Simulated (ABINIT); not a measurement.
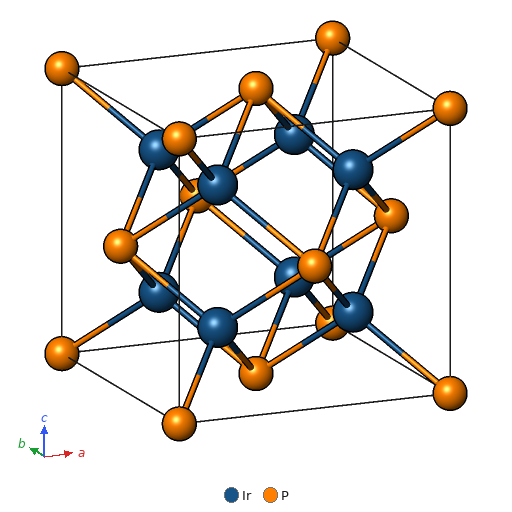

System: PIr₂, space group Fm-3m (No. 225). The picture shows the conventional cell.

Starting cell:
```
Ir P
1.0
     0.00000    2.76750    2.76750
     2.76750    0.00000    2.76750
     2.76750    2.76750    0.00000
Ir P
2 1
Direct
  0.75000 0.75000 0.75000
  0.25000 0.25000 0.25000
  0.00000 0.00000 0.00000
```

Computed with ABINIT 10.8.3: plane-wave DFT, no spin polarisation; energies at scaled volumes of the given cell, shape and fractions fixed, counted from the fit's minimum, third-order Birch-Murnaghan fit. Level: LDA.

k mesh 8×8×8; occupations Fermi–Dirac; smearing width 0.05 eV; potentials JTH PAW LDA v2.0; wave cutoff 408.2 eV; program settings ecut fine grid 816.342 eV.

Describe the result: the energy against volume. The volume takes the values 13.28, 13.57, 13.85, 14.13, 14.41, 14.70, 14.98 Å³/atom.

A third-order Birch–Murnaghan fit gives V0 = 13.93 Å³/atom, B0 = 314 GPa and B′ = 4.7. The energy is 31.81 meV/atom at volume 13.28 Å³/atom and 68.19 meV/atom at 14.98 Å³/atom; the lowest computed point is at volume 13.85 Å³/atom (0.58 meV/atom), and no other minimum shows.

```csv
volume (Å³/atom),energy (meV/atom)
13.28,31.81
13.57,9.37
13.85,0.58
14.13,2.92
14.41,15.75
14.70,37.74
14.98,68.19
```

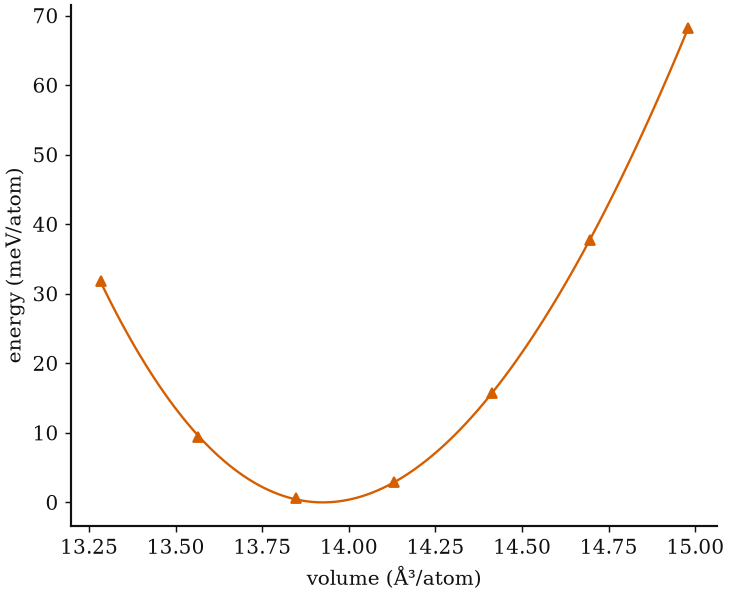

Limits of the calculation: pressures at fixed basis lie under the slope of the energies; the cutoff is too low for a sound stress, which is left out.

Timing: the LDA equation of state behind this (3 atoms in its input) took 2 min on one thread of Arm Neoverse V1. The command was `abinit run.abi > log 2>&1`. The host was shared, so the time is rough.
